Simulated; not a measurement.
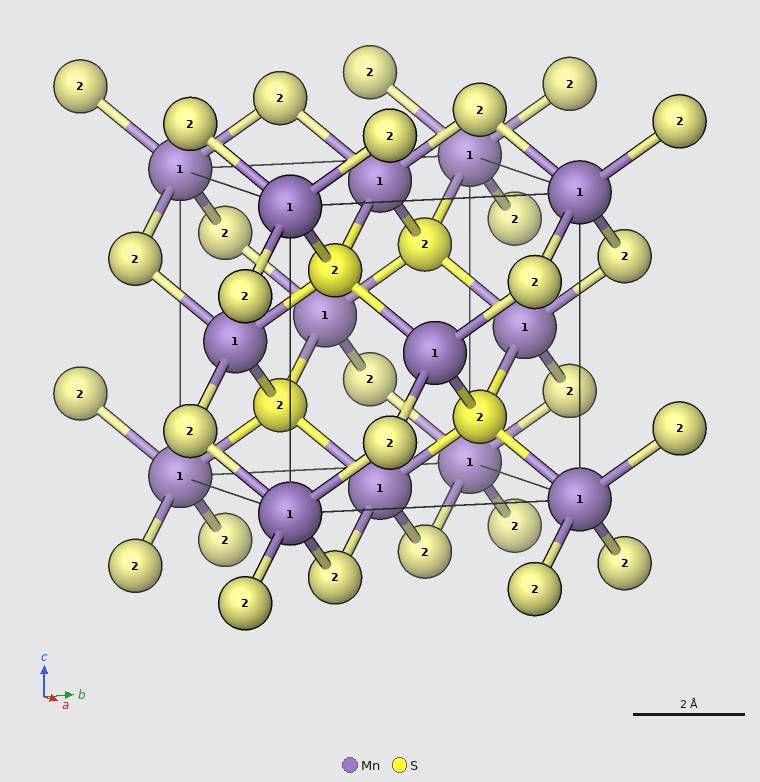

Figure 1. The structure (ball-and-stick view of the cell 4 times as large as that of the calculation, set on its symmetry axes, seen slightly off an axis; neighbours outside the cell are drawn fainter; atoms are numbered from 1 in the order of the input).

**Single-point calculation of MnS**

The run: single-point calculation of MnS (2 atoms in the cell). Method and program: DFT PBEsol, spin-orbit coupling, plane waves, PAW.

The structure derives from an entry of the Crystallography Open Database. It belongs to a series of runs on one base structure; here: spin-orbit coupling, moments along [1, 1, 0]. Figures and captions count atoms from 1; the log counts them from 0 in places.

## Input file
```yaml
crystal:
  lattice:
    - [0.0, 2.8, 2.8]
    - [2.8, 0.0, 2.8]
    - [2.8, 2.8, 0.0]
  atoms:
    - { symbol: Mn, position: [0.0, 0.0, 0.0], spin: 4.56, spin_axis: [1.0, 1.0, 0.0] }
    - { symbol: S, position: [0.75, 0.75, 0.75] }
basis:
  ecutwfc: 420
  ecutrho_ratio: 4
kpoints:
  mp_grid: { grid: [10, 10, 10] }
hamiltonian:
  xc: pbesol
scf:
  occupations: { method: gaussian, width: 0.05 }
  lower_state_search: "off"
  convergence: { dr2_threshold: 1.0e-09 }
output:
  forces: true
  stress: true
  eigenvalues: true
  populations: true
magnetization:
  noncollinear: true
  spin_orbit: true
checkpoint:
  read: start.run
  write: ck
  compress: false
  write_wavefunctions: false
  write_every: 100000
```

Run on 4 threads of Arm Neoverse V2, 24 GiB of memory available, shared host.

Launched with:
```bash
dft run input.yaml --threads 4 --pin off --max-ram 9216MiB --backend cpu --events-out ev --progress --plain --runs-dir out
```

## Output
```
Warning: output.stress: scf.convergence.dr2_threshold = 1e-9 eV is looser than the 2e-10 eV advised for a printed stress (1e-10 eV for each atom of the cell: 2). What an SCF threshold leaves in a stress goes as its square root, and in the free energy as the threshold itself, and one threshold admits the most on a small cell: of the crystals measured, under no hybrid functional and no lock of the moments, on runs that ended without the residual-converged pass, on stresses that held no estimate of that error, the worst erred by over 100 MPa in a component at 1e-7 eV an atom and by under 5 at 1e-10. Set scf.convergence.dr2_threshold to 2e-10 eV or tighter. The threshold is an SCF's pass mark: one that does not reach it within its budget of iterations ends unconverged, or closes short of it on a stop that the run arms, and scf.convergence.dr2_threshold's page says what that costs each kind of run
Warning: checkpoint.read: spin treatment differs: saved collinear, current noncollinear; the saved charge density seeds this run and the saved magnetisation is carried along the axis that this deck's starting moments share; the saved density holds an absolute magnetisation of 4.9e0 μB; saved orbitals and DFT+U occupations are not carried; the saved PAW projector densities are carried along that axis
Engine: dft, aarch64-unknown-linux-gnu
Pseudopotentials: kind: paw_fr
Pseudopotential: Mn, paw_fr, valence charge 15, recommended cutoff 420 eV (normal), Mn.paw#standard-fr
Pseudopotential: S, paw_fr, valence charge 6, recommended cutoff 420 eV (normal), S.paw#standard-fr
Functional definition: PBEsol
  exchange = pbesol_x
  correlation = pbesol_c
Crystal: 2 atoms, lattice volume = 43.904 Å³
Basis set: ecut = 420 eV, 869 PW (Γ), exchange–correlation on 54×54×54 points (8 copies of the dense FFT grid, shifted against one another)
Bands: 30, of which v1, the nominal top of the filled ones, is band 21 counted from 1 (20 counted from 0)
Symmetry: 2 space group operations + 2 with time reversal
Magnetic group: BNS 44.231 (UNI 329), of the structure as read, at distance tolerance 3.5e-5 Å
k-points: 305 of 1000 (time reversal used)
Projection manifold: j_resolved (fully-relativistic pseudo-atomic orbitals)
Non-local potential: Mn, projectors of the file, l = 0: 3, l = 1: 4, l = 2: 6, l = 3: 2
Non-local potential: S, projectors of the file, l = 0: 2, l = 1: 4, l = 2: 4
PAW form: soft (Blöchl's): semilocal exchange-correlation on the pseudo side does not see the compensation charge
PAW frozen core: Mn, regenerated for the run's functional, and the local potential with it (the file was generated under x = pbe(κ = 0.804, μ = 0.2195149727645171), c = pbe(β = 0.06672455060314922))
PAW frozen core: S, regenerated for the run's functional, and the local potential with it (the file was generated under x = pbe(κ = 0.804, μ = 0.2195149727645171), c = pbe(β = 0.06672455060314922))
PAW one-centre angular grid: Mn, 590 points (default); XC on 64 Gauss nodes
PAW one-centre angular grid: S, 110 points (default); XC on 64 Gauss nodes
Initial density: read from a saved state, or passed on in memory by an earlier SCF of this step, an earlier step, the calling program or the single point that the run made first
Starting moments: Σ|m| = 4.56 μB on 1 of 2 sites; this step starts from the density that it was given
Initial wavefunctions: pseudopotential atomic-orbital guess
Functional: x = pbesol(κ = 0.804, μ = 0.12345679012345678), c = pbesol(β = 0.046)
iter 1 solved again at ethr=3.34e-6 eV; its pass at ethr=3.10e-3 eV (dr2=7.01e-4 eV) is discarded
SCF iter   1: F=—  HF=-4754.464010 eV  |F-HF|=—  |Δ(HF+E_count)|=         —  Δρ=1.68e-3  dr2=2.45e-4  dr2_m=2.79e-5  ethr=3.34e-6  |M|=4.91e0 ∫|m|=4.91e0 μB  |m|>n=0.0e0 m-floor=0.0e0 τ_xc=1.0e-14 mc-row=0.0e0  β_m=0.30  ⟨swp⟩=2.1  Hψ=71196  notcnv=0
preconditioner: auto → Kerker (q_TF=auto, 2.413 Å⁻¹)  [metal: Δε(μ)=0.002 eV  Ē_g=7.815 eV  σ=0.050 eV  W_gap=0.03  n_scr=14 (ndim 8)  ℏωp=20.2 eV  f_vac=0.025  D(μ)=1.18/eV (n_scr^D=8)]
spin=Noncollinear: Kerker preconditioning applied to the charge; magnetization (m_x, m_y, m_z) channels mix plain (no charge-response kernel on spin).
SCF iter   2: F=—  HF=-4754.463863 eV  |F-HF|=—  |Δ(HF+E_count)|=   1.47e-4  Δρ=1.27e-3  dr2=1.61e-4  dr2_m=1.49e-5  ethr=1.17e-6  |M|=4.91e0 ∫|m|=4.91e0 μB  |m|>n=0.0e0 m-floor=0.0e0 τ_xc=5.4e-4 mc-row=0.0e0  β_m=0.60  ⟨swp⟩=1.6  Hψ=10235  notcnv=0
SCF iter   3: F=—  HF=-4754.463771 eV  |F-HF|=—  |Δ(HF+E_count)|=   9.19e-5  Δρ=2.40e-4  dr2=2.16e-5  dr2_m=3.17e-6  ethr=7.66e-7  |M|=4.91e0 ∫|m|=4.91e0 μB  |m|>n=0.0e0 m-floor=0.0e0 τ_xc=2.1e-3 mc-row=0.0e0  β_m=0.53  ⟨swp⟩=2.0  Hψ=15570  notcnv=0
SCF iter   4: F=—  HF=-4754.463771 eV  |F-HF|=—  |Δ(HF+E_count)|=   5.17e-7  Δρ=7.54e-5  dr2=2.03e-6  dr2_m=1.18e-6  ethr=1.03e-7  |M|=4.91e0 ∫|m|=4.91e0 μB  |m|>n=0.0e0 m-floor=0.0e0 τ_xc=2.3e-3 mc-row=0.0e0  β_m=0.77  ⟨swp⟩=2.1  Hψ=12104  notcnv=0
SCF iter   5: F=—  HF=-4754.463776 eV  |F-HF|=—  |Δ(HF+E_count)|=   4.83e-6  Δρ=2.61e-5  dr2=1.77e-7  dr2_m=7.40e-8  ethr=9.67e-9  |M|=4.91e0 ∫|m|=4.91e0 μB  |m|>n=0.0e0 m-floor=0.0e0 τ_xc=2.9e-3 mc-row=0.0e0  β_m=0.88  ⟨swp⟩=2.0  Hψ=15574  notcnv=0
SCF iter   6: F=—  HF=-4754.463776 eV  |F-HF|=—  |Δ(HF+E_count)|=   1.71e-7  Δρ=1.24e-5  dr2=4.64e-8  dr2_m=1.45e-8  ethr=8.44e-10  |M|=4.91e0 ∫|m|=4.91e0 μB  |m|>n=0.0e0 m-floor=0.0e0 τ_xc=3.0e-3 mc-row=0.0e0  β_m=0.94  ⟨swp⟩=2.0  Hψ=12495  notcnv=0
SCF iter   7: F=-4754.463776 eV  HF=-4754.463776 eV  |F-HF|=5.74e-10  |Δ(HF+E_count)|=   2.57e-8  Δρ=1.44e-6  dr2=4.62e-10  dr2_m=4.40e-10  ethr=4.76e-12  |M|=4.91e0 ∫|m|=4.91e0 μB  |m|>n=0.0e0 m-floor=0.0e0 τ_xc=3.1e-3 mc-row=0.0e0  ⟨swp⟩=3.1  Hψ=38204  notcnv=0
SCF 1 converged in 7 iterations: F = -4754.463776 eV  dr2 = 4.62e-10
  greatest PAW one-centre occupation: 1.001 electrons in one spin orbital (limit 2), on the Mn atom at site 0 (counted from 0), in its partial waves of l = 1
```

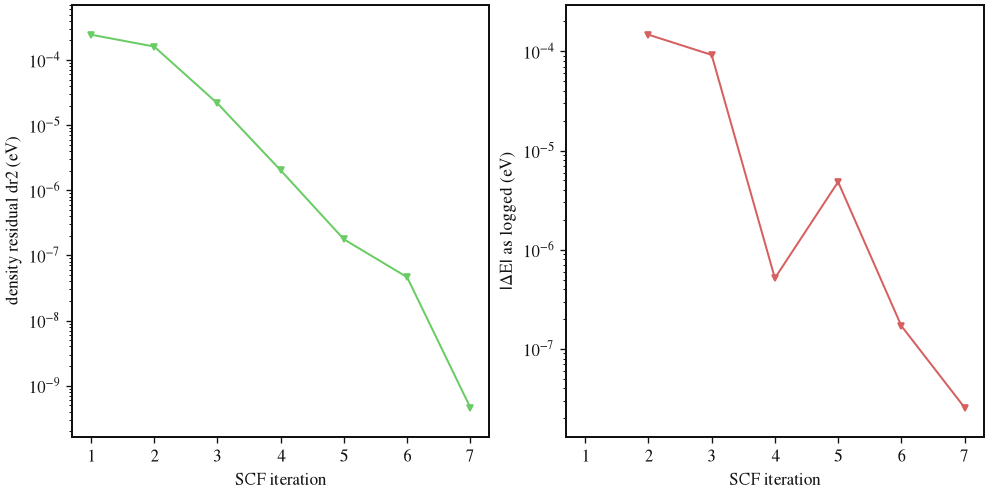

Figure 2. Convergence of the self-consistent field: density residual dr2 and size of the energy change against the SCF iteration. The residual falls at every step.

```
SCF converged after 7 iterations
Magnetization: |M| = 4.9118 μB,  M = (+3.4732, +3.4732, +0.0000) μB
Absolute magnetization: 4.9119 μB (∫|m|, with the PAW one-centre terms)
  site 0: m = (+2.9285, +2.9285, +0.0000) μB, |m| = 4.1416 μB  (R = 1.00 Å)
  site 1: m = (+0.0859, +0.0859, +0.0000) μB, |m| = 0.1215 μB  (R = 1.00 Å)
Free energy (F): -4754.463776 eV
Harris-Foulkes:  -4754.463776 eV  (|F-HF|=5.74e-10)
Internal energy: -4754.462303 eV  (E = F + TS)
E sigma→0 (E₀):  -4754.463040 eV
Entropy (-TS):   -0.001473 eV (-0.737 meV/atom)
Fermi energy:    7.335249 eV
--- Per-component energies (eV) ---
  E_band       = -357.802871
  E_kinetic    = 404.979783
  E_local      = -2796.272225  (includes V_loc(G=0)·N_el)
  E_nonlocal   = 281.219969
  E_hartree    = 1145.632818
  E_xc         = -205.702529
  E_vxc        = -228.093976  (∫ρ·V_xc dr)
  E_paw        = -1860.455428  (= ΣΔE_a)
  E_vpaw       = -310.903144  (= ΣTr[D̂ρ^β])
  E_aug_tail   = -0.000008  (compensation charges beyond the density's cutoff)
  E_ewald      = -1724.097164
  E_core_change = 0.232481  (= ΣΔE_core)
  E_smearing   = -0.001473  (= −TS)
  E_closure    = -0.000000  (closes the sum)
  Σ components = -4754.463776   (vs F -4754.463776, Δ=0.00e0)
--- Forces (eV/Å), atoms counted from 1 ---
  atom   1  Mn    -0.00000000     0.00000000     0.00035502
  atom   2  S      0.00000000     0.00000000    -0.00035544
  max |Σ_I F_I| component: 4.14e-7 eV/Å
--- Stress (GPa, compression-positive) ---
       -1.971788       0.000850       0.000000
        0.000850      -1.971788       0.000000
        0.000000       0.000000      -1.971887
  P = ⅓ Tr σ = -1.9718 GPa (-19.718 kbar)
--- Band table (eV; the first three rows and the last of 305) ---
  k-point 0: bands = ["-74.3192", "-69.7086", "-43.6954", "-43.2856", "-42.7779", "-39.0003", "-38.5976", "-38.2503", "-6.5500", "-6.2124", "2.4795", "2.4797", "2.4798", "4.0495", "4.0661", "4.0832", "4.1874", "4.1889", "7.6311", "7.6379", "7.6453", "8.1789", "8.1802", "8.1816", "9.1857", "10.4097", "10.4173", "10.4253", "13.0283", "13.0630"]
  k-point 1: bands = ["-74.3192", "-69.7086", "-43.6954", "-43.2858", "-42.7780", "-39.0004", "-38.5980", "-38.2505", "-6.4904", "-6.1566", "2.3786", "2.5032", "2.5057", "3.8373", "4.0626", "4.0902", "4.1782", "4.1849", "6.9961", "7.5320", "7.5437", "8.1544", "8.1610", "8.7945", "9.4102", "10.2968", "10.3385", "10.3547", "12.9525", "13.1901"]
  k-point 2: bands = ["-74.3192", "-69.7086", "-43.6957", "-43.2864", "-42.7783", "-39.0008", "-38.5988", "-38.2509", "-6.3284", "-6.0050", "2.1308", "2.5634", "2.5694", "3.3134", "4.0854", "4.1131", "4.1708", "4.1860", "6.1187", "7.2774", "7.2883", "8.1199", "8.1322", "9.3565", "9.5369", "10.1361", "10.1577", "10.5403", "12.8820", "13.4945"]
  k-point 304: bands = ["-74.3192", "-69.7086", "-43.6958", "-43.2857", "-42.7784", "-39.0009", "-38.5978", "-38.2511", "-6.3968", "-6.0686", "2.2387", "2.5341", "2.5462", "3.5573", "4.0333", "4.1073", "4.1394", "4.2113", "6.5648", "7.0838", "7.5024", "8.0765", "8.1850", "9.3731", "9.5635", "9.9034", "10.3350", "10.5177", "12.7903", "13.3597"]
--- Löwdin populations: 2 sites ---
  site symbol       q [e]
     0     Mn     13.9656
     1      S      6.8628
  spilling = 0.008168 (of n_electrons = 21.000000)
```

## File populations.tsv
```
# site	symbol	l	j	q
# orbitals = lowdin
# n_electrons = 21.000000
# spilling = 0.008168
0	Mn	0_3S	0.5	1.999586
0	Mn	0_4S	0.5	0.567173
0	Mn	1_3P	0.5	1.999282
0	Mn	1_3P	1.5	3.998509
0	Mn	2_3D	1.5	2.204018
0	Mn	2_3D	2.5	3.197078
1	S	0_3S	0.5	1.804090
1	S	1_3P	0.5	1.688790
1	S	1_3P	1.5	3.369939
```

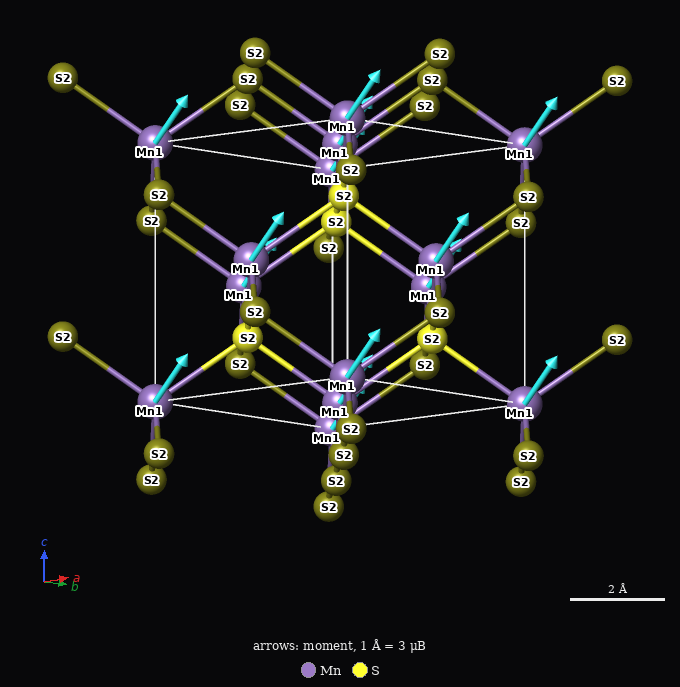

Figure 3. Magnetic moments of the sites as teal arrows (ball-and-stick view of the cell 4 times as large as that of the calculation, set on its symmetry axes, seen at an oblique angle; neighbours outside the cell are drawn fainter; atoms are numbered from 1 in the order of the input); small moments hardly show. Site moments: Mn1 (4.06 μB); S2 (0.25 μB). They are counted near the atoms and needn't add up to the moment of the cell.

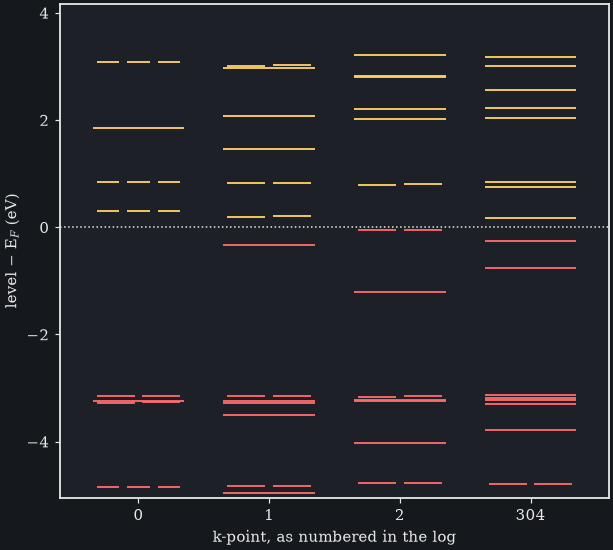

Figure 4. Kohn–Sham levels near the Fermi level (dotted) at the few k-points that the log prints; levels within 0.02 eV of each other stand side by side. The system is metallic on the full mesh.

## Results in brief

```tsv
quantity	value
outcome	converged
space group (tolerance 0.01 Å)	F-43m (216)
electrons treated	21
free energy	−4754.4638 eV
Fermi energy	7.335 eV
gap on the k-point mesh	none (metallic)
net moment of the cell	4.91 μB
integrated absolute moment	4.91 μB
pressure	−1.97 GPa
largest force (length of the vector)	under 0.001 eV/Å
wall time	29 s (CPU time 1.9 min)
peak memory	1 GiB
```

The program warns: the SCF threshold is looser than advised for the printed stress.
